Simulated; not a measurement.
# SnAu: the cost of one run

Computed with an electronic-structure code (DFT PBE, scalar-relativistic, plane waves, PAW, unless a step's input says otherwise).

The COD entry's cell or inner coordinates are ideal or old and differ from later refinements, so a difference from it is no clean test against experiment.

4 further runs of the same task are left out: 2 that didn't finish, 2 set aside as unsound or not needed.

## Step 1: The starting structure

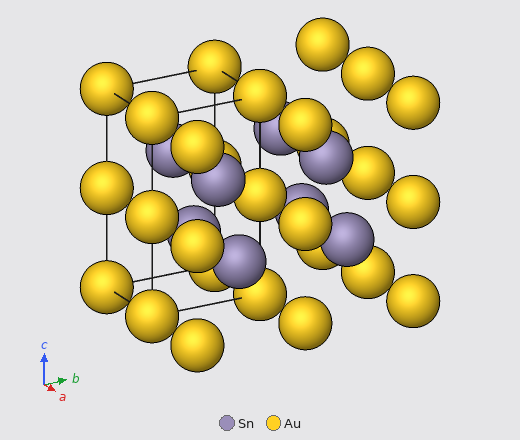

The starting structure, seen slightly off an axis (tin purple, gold amber). 2×2×1 cells are drawn. Atoms on the faces are drawn again on the opposite ones.

Coordinates:

```cif
data_structure
_symmetry_space_group_name_H-M 'P 1'
_symmetry_Int_Tables_number 1
_cell_length_a 4.4142
_cell_length_b 4.4142
_cell_length_c 5.6698
_cell_angle_alpha 90.000
_cell_angle_beta 90.000
_cell_angle_gamma 120.000
_cell_volume 95.68
loop_
_atom_site_label
_atom_site_type_symbol
_atom_site_fract_x
_atom_site_fract_y
_atom_site_fract_z
_atom_site_occupancy
Sn1 Sn 0.33333 0.66667 0.25000 1
Sn2 Sn 0.66667 0.33333 0.75000 1
Au1 Au 0.00000 0.00000 0.00000 1
Au2 Au 0.00000 0.00000 0.50000 1
```

It is the result of an earlier relaxation at this level (volume 23.92 Å³/atom; gap on the mesh: none (metal)).

Bulk energy on matching settings, from an earlier run: -9586.9555 eV/atom.

## Step 2: The (100) slab

Miller indices refer to the conventional cell of the relaxed bulk, P6_3/mmc (No. 194): a = 4.414 Å, b = 4.414 Å, c = 5.670 Å, α = 90.00°, β = 90.00°, γ = 120.00°.

Cut from the relaxed bulk: a (100) slab, 10.2 Å thick as cut, with 15 Å of vacuum; its outer planes are Sn (top) and Au (bottom).

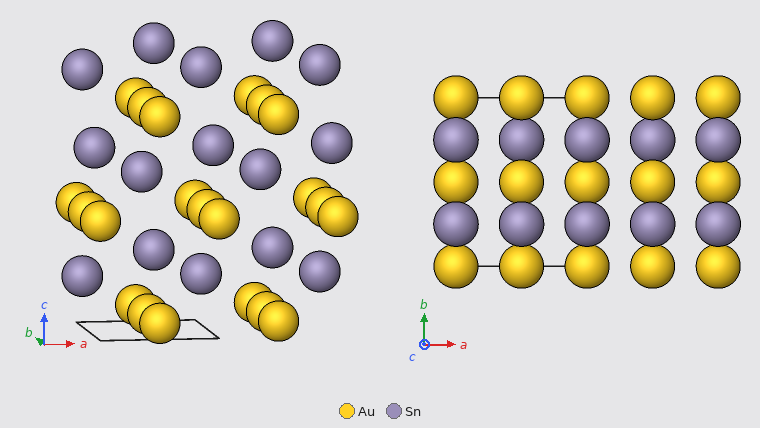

The slab as cut, seen from the side (left, normal up) and from above (right); gold amber, tin purple. 2×1 surface cells are drawn, with atoms on the cell's edges repeated; the outline under the slab is one cell, and the vacuum is left out.

## Step 3: Single point on the unrelaxed (100) slab

The cell repeats along c, and a dipole correction in the vacuum removes the field between the copies.

The input, input.yaml:

```yaml
crystal:
  lattice:
    - [4.4142098721, 0.0, 0.0]
    - [0.0, 5.6698097603, 0.0]
    - [0.0, 0.0, 25.1941810316]
  atoms:
    - { symbol: Au, position: [0.5, 0.0, 0.2976877871] }
    - { symbol: Au, position: [0.5, 0.5, 0.2976877871] }
    - { symbol: Sn, position: [0.0, 0.75, 0.3482658404] }
    - { symbol: Sn, position: [0.5, 0.25, 0.3988438936] }
    - { symbol: Au, position: [0.0, 0.0, 0.4494219468] }
    - { symbol: Au, position: [0.0, 0.5, 0.4494219468] }
    - { symbol: Sn, position: [0.5, 0.75, 0.5] }
    - { symbol: Sn, position: [0.0, 0.25, 0.5505780532] }
    - { symbol: Au, position: [0.5, 0.0, 0.6011561064] }
    - { symbol: Au, position: [0.5, 0.5, 0.6011561064] }
    - { symbol: Sn, position: [0.0, 0.75, 0.6517341596] }
    - { symbol: Sn, position: [0.5, 0.25, 0.7023122129] }
basis:
  ecutwfc: 420
kpoints:
  mp_grid: { grid: [8, 6, 1] }
hamiltonian:
  xc: pbe
scf:
  occupations: { method: gaussian, width: 0.1 }
output:
  forces: true
  stress: true
  eigenvalues: true
efield:
  axis: 3
  dipole_correction: true
  ramp_width: 0.04
```

On the command line:

```console
$ dft run input.yaml --threads 2 --pin off --max-ram 5120MiB --backend cpu --events-out ev --progress --plain --runs-dir out
```

**Question.** How long does this run take on 2 threads of Arm Neoverse V1, shared host, and how much memory does it need?

About 85 s, with a peak of 1.6 GiB.
